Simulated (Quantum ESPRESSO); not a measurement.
# Monolayer T-HfS2: surface electronic structure, part 6 of 6

How far below the vacuum do the levels of monolayer T-HfS2 lie, and where along the normal do they sit?

Quantum ESPRESSO 7.5; DFT, PBEsol, plane waves, ultrasoft GBRV pseudopotentials, scalar-relativistic (the session's first sound run).

So far, ionisation potential, upper face (eV): step 4 (planar potential and vacuum level) 6.43; step 7 (with spin–orbit coupling: planar potential) 6.34.

### Step 9. Other settings: self-consistent run: diagonalization = "cg" and ecutrho = 320.0

This step: DFT, PBEsol, plane waves, ultrasoft GBRV pseudopotentials, scalar-relativistic; changed: diagonalization = "cg", ecutrho = 320.0 (Quantum ESPRESSO 7.5).

Some settings are changed to see whether the read-outs move.

Contents of scf.in:

```
&control
  calculation = 'scf'
  prefix = 'pes'
  outdir = './tmp'
  pseudo_dir = './pp'
  tprnfor = .true.
/
&system
  ibrav = 0
  nat = 3
  ntyp = 2
  ecutwfc = 40.0
  ecutrho = 320.0
  occupations = 'smearing'
  nbnd = 20
  smearing = 'fd'
  degauss = 0.00147
/
&electrons
  conv_thr = 1.8e-08
  mixing_beta = 0.3
  electron_maxstep = 120
  mixing_mode = 'local-TF'
  diagonalization = 'cg'
/
ATOMIC_SPECIES
S 32.0600 s_pbesol_v1.4.uspp.F.UPF
Hf 178.4900 hf_pbesol_v1.uspp.F.UPF
CELL_PARAMETERS angstrom
 3.639663910 0.000000000 0.000000000
 -1.819831950 3.152039930 0.000000000
 0.000000000 0.000000000 17.858804400
ATOMIC_POSITIONS crystal
S 0.333333330 0.666666670 0.579537570
Hf 0.000000000 0.000000000 0.500000000
S 0.666666670 0.333333330 0.420462430
K_POINTS automatic
12 12 1 0 0 0
```

Launch:

```
$ OMP_NUM_THREADS=1 mpirun -n 4 pw.x -nk 4 -in scf.in > scf.out
```

What it wrote:

```text
[banner, memory and clock lines left out]
Program PWSCF v.7.5 starts

          URL

     Message from routine setup:
     using ibrav=0 with symmetry is DISCOURAGED, use correct ibrav instead

     G-vector sticks info

     bravais-lattice index     =            0
     lattice parameter (alat)  =       6.8780  a.u.
     unit-cell volume          =    1382.6173 (a.u.)^3
     number of atoms/cell      =            3
     number of atomic types    =            2
     number of electrons       =        24.00
     number of Kohn-Sham states=           20
     kinetic-energy cutoff     =      40.0000  Ry
     charge density cutoff     =     320.0000  Ry
     scf convergence threshold =      1.8E-08
     mixing beta               =       0.3000
     number of iterations used =            8  local-TF  mixing
     Exchange-correlation= SLA  PW   PSX  PSC
                           (   1   4  10   8   0   0   0)

     celldm(1)=   6.877968  celldm(2)=   0.000000  celldm(3)=   0.000000
     celldm(4)=   0.000000  celldm(5)=   0.000000  celldm(6)=   0.000000

     crystal axes: (cart. coord. in units of alat)
               a(1) = (   1.000000   0.000000   0.000000 )
               a(2) = (  -0.500000   0.866025   0.000000 )
               a(3) = (   0.000000   0.000000   4.906718 )

     reciprocal axes: (cart. coord. in units 2 pi/alat)
               b(1) = (  1.000000  0.577351 -0.000000 )
               b(2) = (  0.000000  1.154701  0.000000 )
               b(3) = (  0.000000 -0.000000  0.203802 )

     PseudoPot. # 1 for S  read from file:
     ./pp/s_pbesol_v1.4.uspp.F.UPF
     Pseudo is Ultrasoft + core correction, Zval =  6.0
     Generated by new atomic code, or converted to UPF format
     Using radial grid of  907 points,  6 beta functions with:
                l(1) =   0
                l(2) =   0
                l(3) =   1
                l(4) =   1
                l(5) =   2
                l(6) =   2
     Q(r) pseudized with  8 coefficients,  rinner =    1.300   1.300   1.300
                                                       1.300   1.300

     PseudoPot. # 2 for Hf read from file:
     ./pp/hf_pbesol_v1.uspp.F.UPF
     Pseudo is Ultrasoft + core correction, Zval = 12.0
     Generated by new atomic code, or converted to UPF format
     Using radial grid of  921 points,  8 beta functions with:
                l(1) =   0
                l(2) =   0
                l(3) =   0
                l(4) =   1
                l(5) =   1
                l(6) =   2
                l(7) =   2
                l(8) =   3
     Q(r) pseudized with  6 coefficients,  rinner =    1.200   1.200   1.200
                                                       1.200   1.200   1.200
                                                       1.200

     atomic species   valence    mass     pseudopotential
     S                 6.00    32.06000     S ( 1.00)
     Hf               12.00   178.49000     Hf( 1.00)

     12 Sym. Ops., with inversion, found

   Cartesian axes

     site n.     atom                  positions (alat units)
         1        S      tau(   1) = (  -0.0000000   0.5773500   2.8436274  )
         2        Hf     tau(   2) = (   0.0000000   0.0000000   2.4533590  )
         3        S      tau(   3) = (   0.5000000   0.2886750   2.0630906  )

     number of k points=    19  Fermi-Dirac smearing, width (Ry)=  0.0015
                       cart. coord. in units 2pi/alat
        k(    1) = (   0.0000000   0.0000000   0.0000000), wk =   0.0138889
        k(    2) = (   0.0000000   0.0962251   0.0000000), wk =   0.0833333
        k(    3) = (   0.0000000   0.1924502   0.0000000), wk =   0.0833333
        k(    4) = (   0.0000000   0.2886753   0.0000000), wk =   0.0833333
        k(    5) = (   0.0000000   0.3849004   0.0000000), wk =   0.0833333
        k(    6) = (   0.0000000   0.4811254   0.0000000), wk =   0.0833333
        k(    7) = (   0.0000000  -0.5773505   0.0000000), wk =   0.0416667
        k(    8) = (   0.0833333   0.1443376   0.0000000), wk =   0.0833333
        k(    9) = (   0.0833333   0.2405627   0.0000000), wk =   0.1666667
        k(   10) = (   0.0833333   0.3367878   0.0000000), wk =   0.1666667
        k(   11) = (   0.0833333   0.4330129   0.0000000), wk =   0.1666667
        k(   12) = (   0.0833333   0.5292380   0.0000000), wk =   0.1666667
        k(   13) = (   0.1666667   0.2886753   0.0000000), wk =   0.0833333
        k(   14) = (   0.1666667   0.3849004   0.0000000), wk =   0.1666667
        k(   15) = (   0.1666667   0.4811254   0.0000000), wk =   0.1666667
        k(   16) = (   0.1666667   0.5773505   0.0000000), wk =   0.0833333
        k(   17) = (   0.2500000   0.4330129   0.0000000), wk =   0.0833333
        k(   18) = (   0.2500000   0.5292380   0.0000000), wk =   0.1666667
        k(   19) = (   0.3333333   0.5773505   0.0000000), wk =   0.0277778

     Dense  grid:   133723 G-vectors     FFT dimensions: (  40,  40, 200)

     Smooth grid:    47145 G-vectors     FFT dimensions: (  27,  27, 135)

     Check: negative core charge=   -0.000008

     Initial potential from superposition of free atoms

     starting charge      21.9999, renormalised to      24.0000

     negative rho (up, down):  1.184E-01 0.000E+00
     Starting wfcs are   21 randomized atomic wfcs

     per-process dynamical memory:    88.9 Mb

     Self-consistent Calculation

     iteration #  1     ecut=    40.00 Ry     beta= 0.30
     CG style diagonalization
     ethr =  1.00E-02,  avg # of iterations =  3.4

     negative rho (up, down):  1.124E-01 0.000E+00

     total energy              =    -207.23859845 Ry
     estimated scf accuracy    <       1.06108830 Ry

     iteration #  2     ecut=    40.00 Ry     beta= 0.30
     CG style diagonalization
     ethr =  4.42E-03,  avg # of iterations =  3.0

     negative rho (up, down):  8.805E-02 0.000E+00

     total energy              =    -206.67124059 Ry
     estimated scf accuracy    <       0.75663027 Ry

     iteration #  3     ecut=    40.00 Ry     beta= 0.30
     CG style diagonalization
     ethr =  3.15E-03,  avg # of iterations =  3.8

     negative rho (up, down):  9.566E-02 0.000E+00

     total energy              =    -206.89734719 Ry
     estimated scf accuracy    <       0.10665554 Ry

     iteration #  4     ecut=    40.00 Ry     beta= 0.30
     CG style diagonalization
     ethr =  4.44E-04,  avg # of iterations =  4.2

     negative rho (up, down):  1.027E-01 0.000E+00

     total energy              =    -206.89925349 Ry
     estimated scf accuracy    <       0.04845169 Ry

     iteration #  5     ecut=    40.00 Ry     beta= 0.30
[...]
ethr =  1.10E-05,  avg # of iterations =  4.4

     negative rho (up, down):  1.158E-01 0.000E+00

     total energy              =    -206.90596719 Ry
     estimated scf accuracy    <       0.00034432 Ry

     iteration #  8     ecut=    40.00 Ry     beta= 0.30
     CG style diagonalization
     c_bands:  1 eigenvalues not converged
     ethr =  1.43E-06,  avg # of iterations =  4.1

     negative rho (up, down):  1.161E-01 0.000E+00

     total energy              =    -206.90599332 Ry
     estimated scf accuracy    <       0.00020135 Ry

     iteration #  9     ecut=    40.00 Ry     beta= 0.30
     CG style diagonalization
     c_bands:  1 eigenvalues not converged
     ethr =  8.39E-07,  avg # of iterations =  3.1

     negative rho (up, down):  1.160E-01 0.000E+00

     total energy              =    -206.90598192 Ry
     estimated scf accuracy    <       0.00008602 Ry

     iteration # 10     ecut=    40.00 Ry     beta= 0.30
     CG style diagonalization
     ethr =  3.58E-07,  avg # of iterations =  3.0

     negative rho (up, down):  1.156E-01 0.000E+00

     total energy              =    -206.90597490 Ry
     estimated scf accuracy    <       0.00002888 Ry

     iteration # 11     ecut=    40.00 Ry     beta= 0.30
     CG style diagonalization
     ethr =  1.20E-07,  avg # of iterations =  3.3

     negative rho (up, down):  1.154E-01 0.000E+00

     total energy              =    -206.90598217 Ry
     estimated scf accuracy    <       0.00000234 Ry

     iteration # 12     ecut=    40.00 Ry     beta= 0.30
     CG style diagonalization
     ethr =  9.74E-09,  avg # of iterations =  3.7

     negative rho (up, down):  1.153E-01 0.000E+00

     total energy              =    -206.90598304 Ry
     estimated scf accuracy    <       0.00000083 Ry

     iteration # 13     ecut=    40.00 Ry     beta= 0.30
     CG style diagonalization
     ethr =  3.48E-09,  avg # of iterations =  3.6

     negative rho (up, down):  1.153E-01 0.000E+00

     total energy              =    -206.90598309 Ry
     estimated scf accuracy    <       0.00000192 Ry

     iteration # 14     ecut=    40.00 Ry     beta= 0.30
     CG style diagonalization
     ethr =  3.48E-09,  avg # of iterations =  3.0

     negative rho (up, down):  1.153E-01 0.000E+00

     total energy              =    -206.90598271 Ry
     estimated scf accuracy    <       0.00000105 Ry

     iteration # 15     ecut=    40.00 Ry     beta= 0.30
     CG style diagonalization
     ethr =  3.48E-09,  avg # of iterations =  3.1

     negative rho (up, down):  1.152E-01 0.000E+00

     total energy              =    -206.90598287 Ry
     estimated scf accuracy    <       0.00000003 Ry

     iteration # 16     ecut=    40.00 Ry     beta= 0.30
     CG style diagonalization
     ethr =  1.13E-10,  avg # of iterations =  3.7

     negative rho (up, down):  1.152E-01 0.000E+00

     End of self-consistent calculation

          k = 0.0000 0.0000 0.0000 (  5803 PWs)   bands (ev):

   -63.8298 -32.5104 -32.3953 -32.3953 -14.8517 -13.3670  -6.0543  -4.7085
    -4.7085  -2.8382  -2.0070  -2.0070   0.0247   0.0247   0.8563   3.1672
     3.7636   3.8642   3.8642   3.8959

          k = 0.0000 0.0962 0.0000 (  5846 PWs)   bands (ev):

   -63.8294 -32.5078 -32.4087 -32.3984 -14.7697 -13.3754  -5.9666  -4.8753
    -4.6637  -2.6701  -2.5220  -2.2130   0.0603   0.2847   1.0211   3.2868
     3.3815   3.8083   3.9209   4.0693

          k = 0.0000 0.1925 0.0000 (  5874 PWs)   bands (ev):

   -63.8283 -32.5009 -32.4449 -32.4065 -14.5389 -13.3973  -5.7340  -5.1715
    -4.5515  -3.5281  -2.6024  -2.4226  -0.0806   0.8163   1.3865   2.9254
     3.7423   3.7891   4.3128   4.5815

          k = 0.0000 0.2887 0.0000 (  5884 PWs)   bands (ev):

   -63.8267 -32.4961 -32.4890 -32.4176 -14.2088 -13.4196  -5.6283  -5.2695
    -4.4372  -4.3992  -2.9228  -2.4630  -0.3311   1.3299   1.7349   3.0625
     3.8189   4.3474   4.8002   5.2495

          k = 0.0000 0.3849 0.0000 (  5922 PWs)   bands (ev):

   -63.8251 -32.5425 -32.4813 -32.4287 -13.8845 -13.4004  -6.0598  -5.2264
    -4.4952  -4.3949  -3.0755  -2.8087  -0.5408   1.7210   1.9944   3.7393
     4.0461   4.5566   5.1495   5.6305

          k = 0.0000 0.4811 0.0000 (  5918 PWs)   bands (ev):

   -63.8239 -32.5774 -32.4744 -32.4367 -13.7244 -13.2765  -6.5878  -5.1259
    -4.4195  -4.2671  -3.1583  -3.0963  -0.6609   1.9873   2.1062   4.1817
     4.2814   4.7382   4.9560   6.0550

          k = 0.0000-0.5774 0.0000 (  5926 PWs)   bands (ev):

   -63.8235 -32.5901 -32.4718 -32.4397 -13.6974 -13.1901  -6.8009  -5.0196
    -4.4391  -4.2530  -3.2455  -3.0881  -0.7008   2.0905   2.0969   4.2443
     4.3786   4.5074   5.5115   6.3784

          k = 0.0833 0.1443 0.0000 (  5843 PWs)   bands (ev):

   -63.8286 -32.5030 -32.4328 -32.4045 -14.6130 -13.3907  -5.8024  -5.0932
    -4.5980  -3.1831  -2.6018  -2.4617   0.3038   0.3207   1.3376   3.0602
     3.5045   3.7452   4.1952   4.4578

          k = 0.0833 0.2406 0.0000 (  5886 PWs)   bands (ev):

[...]
3.4446   4.1557   4.6684   5.0649

          k = 0.0833 0.3368 0.0000 (  5896 PWs)   bands (ev):

[...]
3.7585   4.7633   5.1796   5.6768

          k = 0.0833 0.4330 0.0000 (  5944 PWs)   bands (ev):

[...]
4.4421   4.8190   5.4815   5.6513

          k = 0.0833 0.5292 0.0000 (  5921 PWs)   bands (ev):

[...]
4.5869   4.8266   5.3492   6.6054

          k = 0.1667 0.2887 0.0000 (  5891 PWs)   bands (ev):

[...]
3.6161   4.6755   5.2140   5.6429

          k = 0.1667 0.3849 0.0000 (  5931 PWs)   bands (ev):

[...]
4.3349   5.3239   5.6590   6.0743

          k = 0.1667 0.4811 0.0000 (  5918 PWs)   bands (ev):

[...]
4.8565   5.2452   5.7937   6.2679

          k = 0.1667 0.5774 0.0000 (  5899 PWs)   bands (ev):

   -63.8231 -32.5731 -32.4706 -32.4697 -13.5664 -13.2414  -6.4760  -5.2793
    -4.4300  -4.2128  -3.8554  -3.3301   0.1150   1.8098   1.9320   3.6976
     4.6664   5.3969   5.6708   7.0622

          k = 0.2500 0.4330 0.0000 (  5937 PWs)   bands (ev):

   -63.8235 -32.5528 -32.4792 -32.4706 -13.4749 -13.4368  -6.0088  -5.4527
    -4.7117  -4.1010  -4.0775  -3.1466   0.6190   1.1554   2.0433   3.3601
     4.8197   5.8730   5.9585   6.2468

          k = 0.2500 0.5292 0.0000 (  5910 PWs)   bands (ev):

   -63.8229 -32.5542 -32.4979 -32.4685 -13.4457 -13.3161  -6.0983  -5.4237
    -4.9925  -4.0409  -3.8913  -3.4582   0.5784   1.5011   1.9017   3.5807
     4.5495   5.9189   6.2442   6.8221

          k = 0.3333 0.5774 0.0000 (  5907 PWs)   bands (ev):

   -63.8227 -32.5300 -32.5300 -32.4674 -13.3544 -13.3544  -5.7852  -5.4689
    -5.4689  -3.8136  -3.8136  -3.7455   0.7038   1.6689   1.6689   3.9740
     3.9740   6.0396   7.2109   7.2122

     the Fermi energy is    -1.5181 ev

!    total energy              =    -206.90598288 Ry
     estimated scf accuracy    <       0.00000001 Ry
     smearing contrib. (-TS)   =      -0.00000000 Ry
     internal energy E=F+TS    =    -206.90598288 Ry

     The total energy is F=E-TS. E is the sum of the following terms:
     one-electron contribution =    -627.21725296 Ry
     hartree contribution      =     313.42680142 Ry
     xc contribution           =     -92.00527068 Ry
     ewald contribution        =     198.88973934 Ry

     convergence has been achieved in  16 iterations

     negative rho (up, down):  1.152E-01 0.000E+00

     Forces acting on atoms (cartesian axes, Ry/au):

     atom    1 type  1   force =     0.00000000   -0.00000000    0.00155321
     atom    2 type  2   force =     0.00000000    0.00000000    0.00000000
     atom    3 type  1   force =     0.00000000   -0.00000000   -0.00155321

     Total force =     0.002197     Total SCF correction =     0.000249
     SCF correction compared to forces is large: reduce conv_thr to get better values

     XML data file, charge density, pseudopotentials, collected wavefunctions

                                        0.00s GPU  (    4309 calls)
```

Wall time 38 s (4 MPI ranks of Arm Neoverse V2, shared host); 2.5 min of CPU time.

This step gave:

| Quantity | Value |
| --- | --- |
| free energy | -2815.0993 eV |
| Fermi energy | -1.518 eV |
| gap on the k-mesh | 1.306 eV |

Against step 3 (now other density grid and other solver), the free energy moves by +1.3 meV an atom.

### Step 10. Other settings: planar potential: diagonalization = "cg" and ecutrho = 320.0

pp.x writes the bare plus Hartree potential and average.x takes its planar mean, whose flat part in the vacuum is the vacuum level.

Contents of pp.in:

```
&inputpp
  prefix = 'pes'
  outdir = './tmp'
  filplot = 'v.dat'
  plot_num = 11
/
```

Contents of average.in:

```
1
v.dat
1.0
400
3
3.779
```

Launch:

```
$ OMP_NUM_THREADS=1 pp.x -in pp.in > pp.out
$ OMP_NUM_THREADS=1 average.x < average.in > average.out
```

What it wrote:

```text
[banner, memory and clock lines left out]
Program POST-PROC v.7.5 starts

          URL

     ./tmp/pes.save/

     IMPORTANT: XC functional enforced from input :
     Exchange-correlation= PBESOL
                           (   1   4  10   8   0   0   0)
     Any further DFT definition will be discarded
     Please, verify this is what you really want

     G-vector sticks info

     Check: negative core charge=   -0.000008

     negative rho (up, down):  1.152E-01 0.000E+00

     Calling punch_plot, plot_num =  11
     Writing data to file  v.dat
     Message from routine chdens:
     namelist plot not found or invalid, exiting
```

It took 2.9 s on 1 MPI rank.

This step gave:

```
ionisation potential, upper face                                    : 6.426 eV
upper vacuum level less the lowest empty level (Kohn–Sham affinity) : 5.120 eV
ionisation potential, lower face                                    : 6.426 eV
```

From the valence-band maximum. The planar mean, electrostatic potential by z:

| z (Å) | planar mean, electrostatic potential (eV) |
| --- | --- |
| 0 | 6.43 |
| 2 | 6.43 |
| 4 | 6.43 |
| 6 | 6.09 |
| 8 | -6.49 |
| 10 | -7.79 |
| 12 | 6.21 |
| 14 | 6.43 |
| 16 | 6.43 |

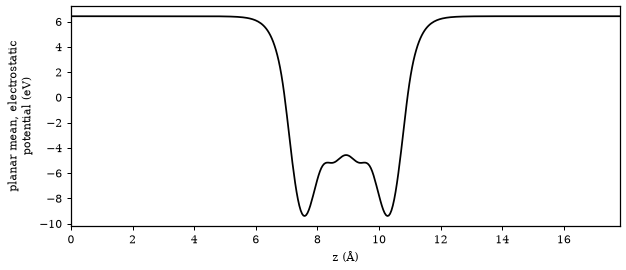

Planar mean, electrostatic potential, plotted against z.

### Step 11. What came out

```yaml
ionisation_potential: 6.43 eV
electron_affinity_kohn_sham: 5.12 eV
```

The valence top of monolayer T-HfS2 lies 6.43 eV below the vacuum and the lowest empty level 5.12 eV without spin–orbit coupling (6.34 and 5.11 eV with it). The gap on the path is indirect, from Γ to M; with spin–orbit coupling it is indirect, from Γ to M, 1.23 eV. The structure comes from a computed Materials Project entry, not from a measurement. The in-plane lattice is the parent's, not this functional's own, and band edges are sensitive to such strain. The affinity uses the Kohn–Sham gap, which is too small, so the true affinity is lower and the true ionisation potential usually higher.

[Logs are printed without paths, hosts, clocks, repeated set-up lines and the standing remarks that a program may print on its own settings, such as how far it seeks lower states.]

[Hosts, paths, dates, database ids (printed as entryN), source tags and the programs' standing remarks are cut or masked in the printed files.]

[Maps of the electrostatic potential energy from the unnamed code leave out the sawtooth potential of an applied field or a dipole correction, so their vacuum need not be flat; work functions include it.]
